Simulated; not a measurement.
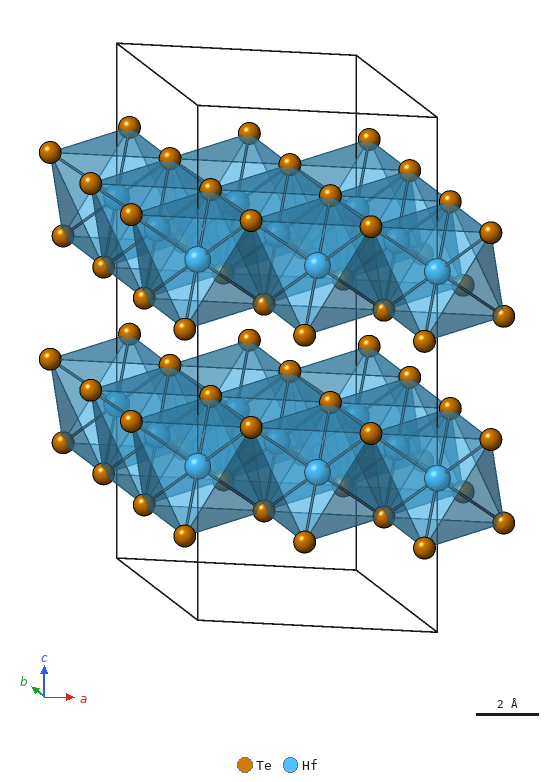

*The structure as given in the input (polyhedral view of the 2 × 2 repeat of the cell, with the vacuum cut short, seen slightly off an axis; polyhedra are completed across the faces of the cell).*

HfTe2: geometry relaxation (part 1 of 2)

- system: HfTe2 (slab, 6 atoms in the cell)
- method: DFT PBE+D3(BJ), scalar-relativistic, plane waves, PAW, no spin polarisation

The structure derives from a Materials Project entry. It belongs to a series of runs on one base structure; here: clean surface, atoms relaxed.

## What the program printed
```
Engine: dft, aarch64-unknown-linux-gnu
Pseudopotentials: kind: paw
Pseudopotential: Te, paw, valence charge 16, recommended cutoff 420 eV (normal), Te.paw
Pseudopotential: Hf, paw, valence charge 26, recommended cutoff 420 eV (normal), Hf.paw
Functional definition: PBE
  parameter kappa = 0.804
  parameter beta = 0.06672455060314922
  exchange = pbe_x(kappa = kappa, mu = beta*pi^2/3)
  correlation = pbe_c(beta = beta)
Crystal: 6 atoms, lattice volume = 393.554 Å³
Basis set: ecut = 420 eV, 7775 PW (Γ), exchange–correlation on 54×54×384 points (8 copies of the dense FFT grid, shifted against one another)
Bands: 70, of which v1, the nominal top of the filled ones, is band 58 counted from 1 (57 counted from 0)
Symmetry: 6 space group operations
k-points: 12 of 81 (time reversal used)
Non-local potential: Te, projectors of the file, l = 0: 2, l = 1: 2, l = 2: 2, l = 3: 2
Non-local potential: Hf, projectors of the file, l = 0: 3, l = 1: 2, l = 2: 2, l = 3: 3
PAW form: soft (Blöchl's): semilocal exchange-correlation on the pseudo side does not see the compensation charge
PAW one-centre angular grid: Te, 590 points (default); XC on 64 Gauss nodes
PAW one-centre angular grid: Hf, 590 points (default); XC on 64 Gauss nodes
Initial density: superposition of atomic densities (neutral atoms: chi_scale 0, normalization atom), corrected by the library's trained network
Initial wavefunctions: pseudopotential atomic-orbital guess
Functional: x = pbe(κ = 0.804, μ = 0.2195149727645171), c = pbe(β = 0.06672455060314922)
SCF iter   1: F=—  HF=-59369.558273 eV  |F-HF|=—  |Δ(HF+E_count)|=         —  Δρ=9.53e-4  dr2=9.90e-3  ethr=1.77e-3  p=0.000 e·Å  D=6.37e-14 V/Å  ΔV_dip=-0.00 eV  dr2_dipole=9.07e-9  V_vac-E_F(+/−)=4.68/4.68 eV  ⟨swp⟩=7.6  Hψ=3238  notcnv=0  defer=8
efield: sawtooth ramp at fractional position 0.9800 (placed from the atoms, in the widest stretch of the axis that holds none; the zero of the levels goes with the place), width 0.0400; the density the first Hamiltonian is built on has a dipole p = 0.000 e·Å; the dipole correction subtracts the counter field D = 6.37e-14 V/Å, which shifts the + side's vacuum level by -0.00 eV against the − side's; the planar-averaged density in the ramp window peaks in size at 1.1e-6 e/Å³
preconditioner: auto → LDOS  [insulator: Δε(μ)=0.101 eV  Ē_g=11.392 eV  σ=0.050 eV  W_gap=0.65  n_scr=86 (ndim 8)  ℏωp=14.5 eV  f_vac=0.523  D(μ)=1.63/eV (n_scr^D=6)  ε∞_Penn≈2.6  β→1.0]
SCF iter   2: F=—  HF=-59369.560851 eV  |F-HF|=—  |Δ(HF+E_count)|=   2.58e-3  Δρ=7.13e-4  dr2=1.63e-2  ethr=8.53e-6  p=-0.000 e·Å  D=-1.53e-5 V/Å  ΔV_dip=0.00 eV  dr2_dipole=2.35e-8  V_vac-E_F(+/−)=4.86/4.86 eV  ⟨swp⟩=3.2  Hψ=1783  notcnv=0  defer=70
SCF iter   3: F=—  HF=-59369.558432 eV  |F-HF|=—  |Δ(HF+E_count)|=   2.42e-3  Δρ=1.86e-4  dr2=5.03e-4  ethr=8.53e-6  p=0.000 e·Å  D=6.15e-6 V/Å  ΔV_dip=-0.00 eV  dr2_dipole=4.28e-8  V_vac-E_F(+/−)=4.76/4.76 eV  ⟨swp⟩=2.0  Hψ=1325  notcnv=0  defer=70
iter 4 did not close the SCF: its close was put off for the readings that it lacked (scf_convergence_deferred on its scf_iter line)
SCF iter   4: F=-59369.558369 eV  HF=-59369.558379 eV  |F-HF|=1.03e-5  |Δ(HF+E_count)|=   5.31e-5  Δρ=4.08e-5  dr2=1.51e-5  ethr=4.33e-7  p=0.000 e·Å  D=2.17e-7 V/Å  ΔV_dip=-0.00 eV  dr2_dipole=1.45e-10  V_vac-E_F(+/−)=4.76/4.76 eV  ⟨swp⟩=2.0  Hψ=1316  notcnv=0  defer=70
iter 5 did not close the SCF: its close was put off for the readings that it lacked (scf_convergence_deferred on its scf_iter line)
SCF iter   5: F=-59369.558375 eV  HF=-59369.558378 eV  |F-HF|=2.74e-6  |Δ(HF+E_count)|=   8.50e-7  Δρ=1.55e-5  dr2=3.28e-6  ethr=1.30e-8  p=-0.000 e·Å  D=-7.21e-7 V/Å  ΔV_dip=0.00 eV  dr2_dipole=1.54e-10  V_vac-E_F(+/−)=4.76/4.76 eV  ⟨swp⟩=2.4  Hψ=1334  notcnv=0  defer=70
SCF iter   6: F=-59369.558378 eV  HF=-59369.558378 eV  |F-HF|=9.91e-8  |Δ(HF+E_count)|=   1.84e-7  Δρ=4.44e-6  dr2=2.69e-7  ethr=2.82e-9  p=-0.000 e·Å  D=-6.38e-8 V/Å  ΔV_dip=0.00 eV  dr2_dipole=1.12e-11  V_vac-E_F(+/−)=4.76/4.76 eV  ⟨swp⟩=9.9  Hψ=3585  notcnv=0
SCF 1 converged in 6 iterations: F = -59369.558378 eV  dr2 = 2.69e-7
  greatest PAW one-centre occupation: 0.998 electrons in one spin orbital (limit 2), on the Hf atom at site 4 (counted from 0), in its partial waves of l = 0
relax step   1: F+E_penalty+E_count = -59369.55837772 eV  Δ(F+E_penalty+E_count) = +0.000e0 eV  max|allowed force component| = 2.224e-1 eV/Å  Δτ_max = 0.0000 Å  (6 SCF iters, dr2 threshold 4.00e-5 eV, accepted)
Initial density: handed on by an earlier stage of this run
Initial wavefunctions: those handed on with the density
iter 1 solved again at ethr=1.22e-4 eV; its pass at ethr=3.10e-3 eV (dr2=1.41e-1 eV) is discarded
SCF iter   1: F=—  HF=-59369.586018 eV  |F-HF|=—  |Δ(HF+E_count)|=         —  Δρ=6.84e-3  dr2=1.37e-1  ethr=1.22e-4  p=-0.000 e·Å  D=-6.38e-8 V/Å  ΔV_dip=0.00 eV  dr2_dipole=1.76e-11  V_vac-E_F(+/−)=4.75/4.75 eV  ⟨swp⟩=1.9  Hψ=2986  notcnv=0  defer=68
efield: sawtooth ramp at fractional position 0.9800 (handed on by an earlier solve), width 0.0400; the density the first Hamiltonian is built on has a dipole p = -0.000 e·Å; the dipole correction subtracts the counter field D = -6.38e-8 V/Å, which shifts the + side's vacuum level by +0.00 eV against the − side's; the planar-averaged density in the ramp window peaks in size at 2.6e-6 e/Å³
preconditioner: auto → LDOS  [insulator: Δε(μ)=0.097 eV  Ē_g=11.341 eV  σ=0.050 eV  W_gap=0.65  n_scr=86 (ndim 8)  ℏωp=14.5 eV  f_vac=0.525  D(μ)=1.65/eV (n_scr^D=6)  ε∞_Penn≈2.6  β→1.0]
SCF iter   2: F=—  HF=-59369.601346 eV  |F-HF|=—  |Δ(HF+E_count)|=   1.53e-2  Δρ=3.18e-3  dr2=1.24e-1  ethr=1.18e-4  p=0.000 e·Å  D=1.23e-7 V/Å  ΔV_dip=-0.00 eV  dr2_dipole=1.43e-10  V_vac-E_F(+/−)=4.80/4.80 eV  ⟨swp⟩=3.0  Hψ=1609  notcnv=0  defer=68
SCF iter   3: F=—  HF=-59369.585034 eV  |F-HF|=—  |Δ(HF+E_count)|=   1.63e-2  Δρ=1.27e-3  dr2=4.07e-2  ethr=1.07e-4  p=-0.000 e·Å  D=-4.22e-8 V/Å  ΔV_dip=0.00 eV  dr2_dipole=4.66e-13  V_vac-E_F(+/−)=4.81/4.81 eV  ⟨swp⟩=2.8  Hψ=1321  notcnv=0  defer=68
SCF iter   4: F=—  HF=-59369.580811 eV  |F-HF|=—  |Δ(HF+E_count)|=   4.22e-3  Δρ=5.70e-4  dr2=2.01e-3  ethr=3.51e-5  p=-0.000 e·Å  D=-3.70e-7 V/Å  ΔV_dip=0.00 eV  dr2_dipole=4.14e-11  V_vac-E_F(+/−)=4.79/4.79 eV  ⟨swp⟩=2.0  Hψ=957  notcnv=0  defer=68
SCF iter   5: F=—  HF=-59369.580453 eV  |F-HF|=—  |Δ(HF+E_count)|=   3.58e-4  Δρ=1.30e-4  dr2=8.23e-5  ethr=1.73e-6  p=0.000 e·Å  D=2.63e-7 V/Å  ΔV_dip=-0.00 eV  dr2_dipole=1.69e-11  V_vac-E_F(+/−)=4.80/4.80 eV  ⟨swp⟩=2.0  Hψ=1274  notcnv=0  defer=70
SCF iter   6: F=—  HF=-59369.580468 eV  |F-HF|=—  |Δ(HF+E_count)|=   1.51e-5  Δρ=3.55e-5  dr2=1.75e-5  ethr=7.10e-8  p=-0.000 e·Å  D=-2.82e-7 V/Å  ΔV_dip=0.00 eV  dr2_dipole=8.59e-12  V_vac-E_F(+/−)=4.80/4.80 eV  ⟨swp⟩=2.0  Hψ=1199  notcnv=0  defer=70
SCF iter   7: F=-59369.580469 eV  HF=-59369.580469 eV  |F-HF|=6.05e-7  |Δ(HF+E_count)|=   8.75e-7  Δρ=1.08e-5  dr2=3.75e-7  ethr=2.67e-9  p=0.000 e·Å  D=4.78e-8 V/Å  ΔV_dip=-0.00 eV  dr2_dipole=3.12e-13  V_vac-E_F(+/−)=4.80/4.80 eV  ⟨swp⟩=11.6  Hψ=3954  notcnv=0
SCF 2 converged in 7 iterations: F = -59369.580469 eV  dr2 = 3.75e-7
  greatest PAW one-centre occupation: 0.998 electrons in one spin orbital (limit 2), on the Hf atom at site 1 (counted from 0), in its partial waves of l = 3
relax step   2: F+E_penalty+E_count = -59369.58046943 eV  Δ(F+E_penalty+E_count) = -2.209e-2 eV  max|allowed force component| = 3.380e-1 eV/Å  Δτ_max = 0.1928 Å  (7 SCF iters, dr2 threshold 3.09e-6 eV, accepted)
SCF iter   1: F=—  HF=-59369.614370 eV  |F-HF|=—  |Δ(HF+E_count)|=         —  Δρ=7.37e-3  dr2=1.51e-1  ethr=1.36e-3  p=0.000 e·Å  D=4.78e-8 V/Å  ΔV_dip=-0.00 eV  dr2_dipole=1.79e-13  V_vac-E_F(+/−)=4.81/4.81 eV  ⟨swp⟩=5.8  Hψ=2057  notcnv=0  defer=55
efield: sawtooth ramp at fractional position 0.9800 (handed on by an earlier solve), width 0.0400; the density the first Hamiltonian is built on has a dipole p = 0.000 e·Å; the dipole correction subtracts the counter field D = 4.78e-8 V/Å, which shifts the + side's vacuum level by -0.00 eV against the − side's; the planar-averaged density in the ramp window peaks in size at 6.1e-7 e/Å³
preconditioner: auto → LDOS  [insulator: Δε(μ)=0.088 eV  Ē_g=11.413 eV  σ=0.050 eV  W_gap=0.63  n_scr=86 (ndim 8)  ℏωp=14.5 eV  f_vac=0.539  D(μ)=1.75/eV (n_scr^D=8)  ε∞_Penn≈2.6  β→1.0]
SCF iter   2: F=—  HF=-59369.622485 eV  |F-HF|=—  |Δ(HF+E_count)|=   8.12e-3  Δρ=3.21e-3  dr2=6.98e-2  ethr=1.30e-4  p=0.000 e·Å  D=1.27e-7 V/Å  ΔV_dip=-0.00 eV  dr2_dipole=5.03e-12  V_vac-E_F(+/−)=4.67/4.67 eV  ⟨swp⟩=3.1  Hψ=1748  notcnv=0  defer=67
SCF iter   3: F=—  HF=-59369.607868 eV  |F-HF|=—  |Δ(HF+E_count)|=   1.46e-2  Δρ=8.75e-4  dr2=7.72e-3  ethr=6.02e-5  p=-0.000 e·Å  D=-2.98e-7 V/Å  ΔV_dip=0.00 eV  dr2_dipole=3.08e-11  V_vac-E_F(+/−)=4.84/4.84 eV  ⟨swp⟩=2.1  Hψ=1283  notcnv=0  defer=67
SCF iter   4: F=—  HF=-59369.606805 eV  |F-HF|=—  |Δ(HF+E_count)|=   1.06e-3  Δρ=2.75e-4  dr2=3.04e-4  ethr=6.66e-6  p=0.000 e·Å  D=4.83e-7 V/Å  ΔV_dip=-0.00 eV  dr2_dipole=5.01e-11  V_vac-E_F(+/−)=4.79/4.79 eV  ⟨swp⟩=2.0  Hψ=914  notcnv=0  defer=67
SCF iter   5: F=—  HF=-59369.606859 eV  |F-HF|=—  |Δ(HF+E_count)|=   5.41e-5  Δρ=5.85e-5  dr2=1.64e-5  ethr=2.62e-7  p=-0.000 e·Å  D=-1.31e-7 V/Å  ΔV_dip=0.00 eV  dr2_dipole=2.24e-13  V_vac-E_F(+/−)=4.79/4.79 eV  ⟨swp⟩=2.0  Hψ=1344  notcnv=0  defer=67
iter 6 did not close the SCF: its close was put off until two iterations running show no level that it waits for move by more than its bar (scf_convergence_deferred on its scf_iter line)
SCF iter   6: F=-59369.606876 eV  HF=-59369.606875 eV  |F-HF|=9.53e-7  |Δ(HF+E_count)|=   1.59e-5  Δρ=1.94e-5  dr2=1.34e-6  ethr=6.16e-9  p=0.000 e·Å  D=6.89e-8 V/Å  ΔV_dip=-0.00 eV  dr2_dipole=1.48e-14  V_vac-E_F(+/−)=4.79/4.79 eV  ⟨swp⟩=13.8  Hψ=3972  notcnv=0
iter 7 did not close the SCF: its close was put off until two iterations running show no level that it waits for move by more than its bar (scf_convergence_deferred on its scf_iter line)
SCF iter   7: F=-59369.606876 eV  HF=-59369.606877 eV  |F-HF|=1.27e-7  |Δ(HF+E_count)|=   1.73e-6  Δρ=7.49e-6  dr2=2.95e-7  ethr=1.15e-9  p=-0.000 e·Å  D=-2.90e-8 V/Å  ΔV_dip=0.00 eV  dr2_dipole=6.68e-14  V_vac-E_F(+/−)=4.79/4.79 eV  ⟨swp⟩=4.7  Hψ=3036  notcnv=0
SCF iter   8: F=-59369.606877 eV  HF=-59369.606877 eV  |F-HF|=3.69e-8  |Δ(HF+E_count)|=   1.36e-7  Δρ=2.37e-6  dr2=2.12e-8  ethr=2.54e-10  p=-0.000 e·Å  D=-1.04e-8 V/Å  ΔV_dip=0.00 eV  dr2_dipole=3.72e-15  V_vac-E_F(+/−)=4.79/4.79 eV  ⟨swp⟩=3.2  Hψ=2598  notcnv=0
SCF 3 converged in 8 iterations: F = -59369.606877 eV  dr2 = 2.12e-8
  greatest PAW one-centre occupation: 0.998 electrons in one spin orbital (limit 2), on the Hf atom at site 1 (counted from 0), in its partial waves of l = 0
relax step   3: F+E_penalty+E_count = -59369.60687679 eV  Δ(F+E_penalty+E_count) = -2.641e-2 eV  max|allowed force component| = 1.161e-1 eV/Å  Δτ_max = 0.1948 Å  (8 SCF iters, dr2 threshold 7.14e-6 eV, accepted)
SCF iter   1: F=—  HF=-59369.612997 eV  |F-HF|=—  |Δ(HF+E_count)|=         —  Δρ=2.27e-3  dr2=1.24e-2  ethr=1.22e-4  p=-0.000 e·Å  D=-1.04e-8 V/Å  ΔV_dip=0.00 eV  dr2_dipole=8.07e-13  V_vac-E_F(+/−)=4.79/4.79 eV  ⟨swp⟩=4.9  Hψ=1678  notcnv=0  defer=70
efield: sawtooth ramp at fractional position 0.9800 (handed on by an earlier solve), width 0.0400; the density the first Hamiltonian is built on has a dipole p = -0.000 e·Å; the dipole correction subtracts the counter field D = -1.04e-8 V/Å, which shifts the + side's vacuum level by +0.00 eV against the − side's; the planar-averaged density in the ramp window peaks in size at 4.5e-6 e/Å³
preconditioner: auto → LDOS  [insulator: Δε(μ)=0.102 eV  Ē_g=11.409 eV  σ=0.050 eV  W_gap=0.65  n_scr=86 (ndim 8)  ℏωp=14.5 eV  f_vac=0.535  D(μ)=1.62/eV (n_scr^D=6)  ε∞_Penn≈2.6  β→1.0]
SCF iter   2: F=—  HF=-59369.613904 eV  |F-HF|=—  |Δ(HF+E_count)|=   9.08e-4  Δρ=9.51e-4  dr2=5.23e-3  ethr=1.07e-5  p=0.000 e·Å  D=9.23e-8 V/Å  ΔV_dip=-0.00 eV  dr2_dipole=3.20e-12  V_vac-E_F(+/−)=4.82/4.82 eV  ⟨swp⟩=2.0  Hψ=1742  notcnv=0  defer=70
SCF iter   3: F=—  HF=-59369.612819 eV  |F-HF|=—  |Δ(HF+E_count)|=   1.08e-3  Δρ=2.90e-4  dr2=1.15e-3  ethr=4.51e-6  p=-0.000 e·Å  D=-6.51e-10 V/Å  ΔV_dip=0.00 eV  dr2_dipole=1.12e-12  V_vac-E_F(+/−)=4.78/4.78 eV  ⟨swp⟩=2.0  Hψ=1276  notcnv=0  defer=70
SCF iter   4: F=—  HF=-59369.612689 eV  |F-HF|=—  |Δ(HF+E_count)|=   1.30e-4  Δρ=1.37e-4  dr2=1.43e-4  ethr=9.88e-7  p=0.000 e·Å  D=1.60e-8 V/Å  ΔV_dip=-0.00 eV  dr2_dipole=6.39e-14  V_vac-E_F(+/−)=4.79/4.79 eV  ⟨swp⟩=2.0  Hψ=897  notcnv=0  defer=70
SCF iter   5: F=—  HF=-59369.612661 eV  |F-HF|=—  |Δ(HF+E_count)|=   2.88e-5  Δρ=3.28e-5  dr2=4.01e-6  ethr=1.23e-7  p=0.000 e·Å  D=1.61e-8 V/Å  ΔV_dip=-0.00 eV  dr2_dipole=2.67e-13  V_vac-E_F(+/−)=4.79/4.79 eV  ⟨swp⟩=2.0  Hψ=1199  notcnv=0  defer=70
SCF iter   6: F=—  HF=-59369.612784 eV  |F-HF|=—  |Δ(HF+E_count)|=   1.23e-4  Δρ=9.53e-6  dr2=8.61e-7  ethr=3.45e-9  p=-0.000 e·Å  D=-3.70e-9 V/Å  ΔV_dip=0.00 eV  dr2_dipole=1.75e-13  V_vac-E_F(+/−)=4.79/4.79 eV  ⟨swp⟩=2.0  Hψ=1443  notcnv=0  defer=70
SCF iter   7: F=-59369.612784 eV  HF=-59369.612784 eV  |F-HF|=9.20e-8  |Δ(HF+E_count)|=   3.34e-7  Δρ=2.86e-6  dr2=3.20e-8  ethr=8.62e-11  p=0.000 e·Å  D=1.14e-8 V/Å  ΔV_dip=-0.00 eV  dr2_dipole=1.66e-13  V_vac-E_F(+/−)=4.79/4.79 eV  ⟨swp⟩=11.9  Hψ=3838  notcnv=0
SCF 4 converged in 7 iterations: F = -59369.612784 eV  dr2 = 3.20e-8
relax step   4: F+E_penalty+E_count = -59369.61278410 eV  Δ(F+E_penalty+E_count) = -5.907e-3 eV  max|allowed force component| = 1.631e-2 eV/Å  Δτ_max = 0.0518 Å  (7 SCF iters, accepted)
```

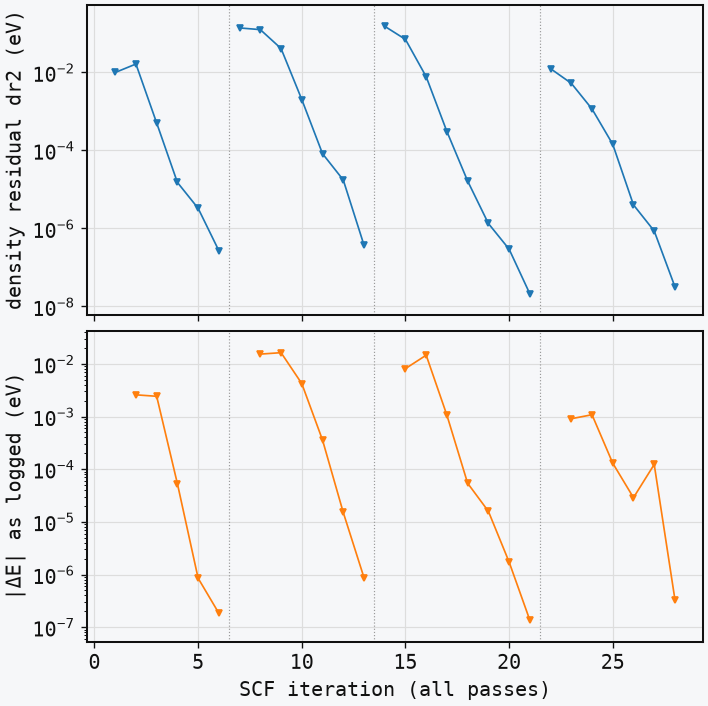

*Convergence of the self-consistent field: density residual dr2 and size of the energy change against the SCF iteration. The dotted lines part the SCF passes of the relaxation: geometry steps, rejected trials and re-solves on a re-selected basis.*

The passes take 6, 7, 8 and 7 iterations.

Run time: the PBE+D3(BJ) relaxation behind this (6 atoms in its input) needed 2.2 min (wall time) on 2 threads of Arm Neoverse N1, with a peak memory of 0.76 GiB. The command was `dft run input.yaml --threads 2 --pin off --max-ram 4423MiB --backend cpu --events-out ev --progress --plain --runs-dir out`. The host was shared, and the program was a development build.
